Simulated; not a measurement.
# Run report: Sn$_{15}$O$_{32}$, single-point calculation (part 1 of 4)

The run: single-point calculation of Sn$_{15}$O$_{32}$ (defect cell, 47 atoms in the cell). Method and program: DFT PBE, scalar-relativistic, plane waves, PAW, spin-polarised.

The structure derives from a Materials Project entry.

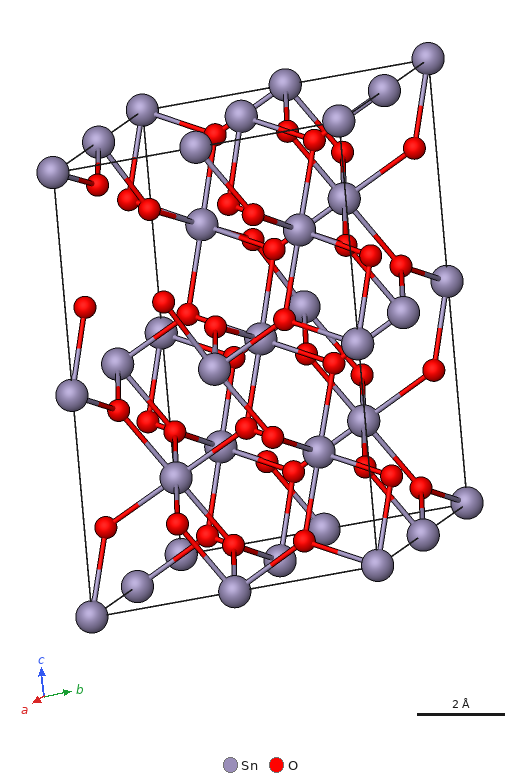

Fig. 1: The structure as given in the input (ball-and-stick view of the cell of the calculation, seen slightly off an axis). An atom can appear more than once, as a periodic image. Near neighbours in the periodic cell (some may lie outside the picture): Sn has 6 O at 2.03 to 2.12 Å; O has 2 Sn at 2.03 to 2.07 Å; O has 3 Sn at 2.07 to 2.12 Å.

## The input
```yaml
crystal:
  lattice:
    - [-4.788004, -4.866582, 3.240898]
    - [-4.788004, 4.866582, 3.240898]
    - [-9.576008, 0.0, -6.481796]
  atoms:
    - { symbol: Sn, position: [-0.0040600107, 0.4953524772, 0.500619086] }
    - { symbol: Sn, position: [0.2505840968, 0.7497962335, 0.7500684807] }
    - { symbol: Sn, position: [0.2499429137, 0.74977719, 0.2499394535] }
    - { symbol: Sn, position: [0.5046410029, 0.0036555695, -0.000363838] }
    - { symbol: Sn, position: [0.498962391, 0.0006581784, 0.4997593285] }
    - { symbol: Sn, position: [0.7504283815, 0.2497812144, 0.2501518283] }
    - { symbol: Sn, position: [0.0013215431, 0.4995522528, 0.0003816745] }
    - { symbol: Sn, position: [0.0031483984, 0.0002493198, 0.0017255812] }
    - { symbol: Sn, position: [0.2486484587, 0.2508206602, 0.7494548665] }
    - { symbol: Sn, position: [0.5013324399, 0.5017764677, -0.0003536279] }
    - { symbol: Sn, position: [0.4962742682, 0.5002826953, 0.4981668493] }
    - { symbol: Sn, position: [0.750285549, 0.7499641762, 0.2501259348] }
    - { symbol: Sn, position: [0.750398681, 0.7495811366, 0.7500769348] }
    - { symbol: Sn, position: [-0.0005320495, -0.0029548646, 0.5002441068] }
    - { symbol: Sn, position: [0.250173716, 0.2497385905, 0.2499350172] }
    - { symbol: O, position: [0.7712500979, 0.0742519365, 0.932273425], spin: 0.47 }
    - { symbol: O, position: [0.0285018935, 0.3506970944, 0.673256331], spin: 0.47 }
    - { symbol: O, position: [0.2697901672, 0.5808564851, 0.9242317325] }
    - { symbol: O, position: [0.2676711812, 0.5787230999, 0.423052366] }
    - { symbol: O, position: [0.5193423202, 0.8288545715, 0.1752036221] }
    - { symbol: O, position: [0.5188477086, 0.8294088326, 0.6738239127] }
    - { symbol: O, position: [0.7684024369, 0.0782049031, 0.4243545189] }
    - { symbol: O, position: [0.0197340892, 0.3287044375, 0.1748102404] }
    - { symbol: O, position: [0.834109194, 0.0143991082, 0.6729982554], spin: 0.42 }
    - { symbol: O, position: [0.0788614681, 0.2663095778, 0.4248076846] }
    - { symbol: O, position: [0.3312372339, 0.5194302612, 0.6744552291], spin: 0.1 }
    - { symbol: O, position: [0.3298247437, 0.5188933216, 0.1737532343] }
    - { symbol: O, position: [0.582196886, 0.7727284214, 0.9255160059], spin: 0.09 }
    - { symbol: O, position: [0.5759393725, 0.7709951065, 0.4230127498] }
    - { symbol: O, position: [0.8303201677, 0.0188927525, 0.1764461379] }
    - { symbol: O, position: [0.0809496245, 0.2692807556, 0.926098851] }
    - { symbol: O, position: [0.6655473458, 0.4851190189, 0.8265072759], spin: 0.42 }
    - { symbol: O, position: [0.9185391012, 0.726134873, 0.5747638801], spin: 0.09 }
    - { symbol: O, position: [0.1701998367, 0.9804434476, 0.8257653284], spin: 0.11 }
    - { symbol: O, position: [0.1707452822, 0.980569517, 0.3260756208] }
    - { symbol: O, position: [0.4215090118, 0.2328648593, 0.0750354383] }
    - { symbol: O, position: [0.4180885552, 0.2312691123, 0.573502106] }
    - { symbol: O, position: [0.6702946329, 0.4808427716, 0.3237777006] }
    - { symbol: O, position: [0.9241809644, 0.7292670976, 0.0769405021] }
    - { symbol: O, position: [0.4687313878, 0.1464090156, 0.8266668529], spin: 0.51 }
    - { symbol: O, position: [0.7288736384, 0.4240793614, 0.566761064], spin: 0.49 }
    - { symbol: O, position: [0.982068643, 0.6704524508, 0.8262071582] }
    - { symbol: O, position: [0.9810006751, 0.6702885674, 0.3249795169] }
    - { symbol: O, position: [0.2325532628, 0.9212128117, 0.0767271121] }
    - { symbol: O, position: [0.230765141, 0.9186392576, 0.5759898769] }
    - { symbol: O, position: [0.4807824423, 0.171160828, 0.3250366317] }
    - { symbol: O, position: [0.7319365243, 0.4213929266, 0.0759393705] }
magnetization:
  spin_polarized: true
basis:
  ecutwfc: 420
  fft_grid_basis: typed
kpoints:
  mp_grid: { grid: [2, 2, 1] }
hamiltonian:
  xc: pbe
  pseudopotentials: { kind: paw }
scf:
  occupations: { method: gaussian, width: 0.05 }
output:
  forces: true
  stress: false
  eigenvalues: true
  bader: true
  write_density: true
  volumetric_format: npy
  populations: true
```

Launch command:
```bash
dft run input.yaml --threads 4 --pin off --max-ram 10240MiB --backend cpu --events-out ev --progress --plain --runs-dir out
```

## Log
```
Engine: dft, x86_64-unknown-linux-gnu
Pseudopotentials: kind: paw
Pseudopotential: Sn, paw, valence charge 14, recommended cutoff 420 eV (normal), Sn.paw
Pseudopotential: O, paw, valence charge 6, recommended cutoff 420 eV (normal), O.paw
Functional definition: PBE
  parameter kappa = 0.804
  parameter beta = 0.06672455060314922
  exchange = pbe_x(kappa = kappa, mu = beta*pi^2/3)
  correlation = pbe_c(beta = beta)
Crystal: 47 atoms, lattice volume = 604.135 Å³
Basis set: ecut = 420 eV, 11813 PW (Γ), exchange–correlation on 108×108×160 points (8 copies of the dense FFT grid, shifted against one another)
Bands: 250, of which v1, the nominal top of the filled ones, is band 201 counted from 1 (200 counted from 0)
Symmetry: 1 space group operations
Space group: P1 (ITA 1), of the structure as read, at distance tolerance 8.5e-5 Å
Magnetic group: BNS 1.1 (UNI 1), of the structure as read, at distance tolerance 8.5e-5 Å
k-points: 4
Non-local potential: Sn, projectors of the file, l = 0: 2, l = 1: 2, l = 2: 2, l = 3: 2
Non-local potential: O, projectors of the file, l = 0: 2, l = 1: 2, l = 2: 1
PAW form: soft (Blöchl's): semilocal exchange-correlation on the pseudo side does not see the compensation charge
PAW one-centre angular grid: Sn, 590 points (default); XC on 64 Gauss nodes
PAW one-centre angular grid: O, 110 points (default); XC on 64 Gauss nodes
Initial density: superposition of atomic densities (chi_scale 0.1, normalization cell, long waves kept (reshape's long-wave potential 0.52 eV rms))
Starting moments: Σ|m| = 3.17 μB on 10 of 47 sites
Initial wavefunctions: pseudopotential atomic-orbital guess
Functional: x = pbe(κ = 0.804, μ = 0.2195149727645171), c = pbe(β = 0.06672455060314922)
```

The run behind this (47 atoms in its input) needed 85 s (wall time) on 4 threads of AMD EPYC 9R45 (Zen 5), with a peak memory of 3.1 GiB. The host was shared, and the program was a development build.
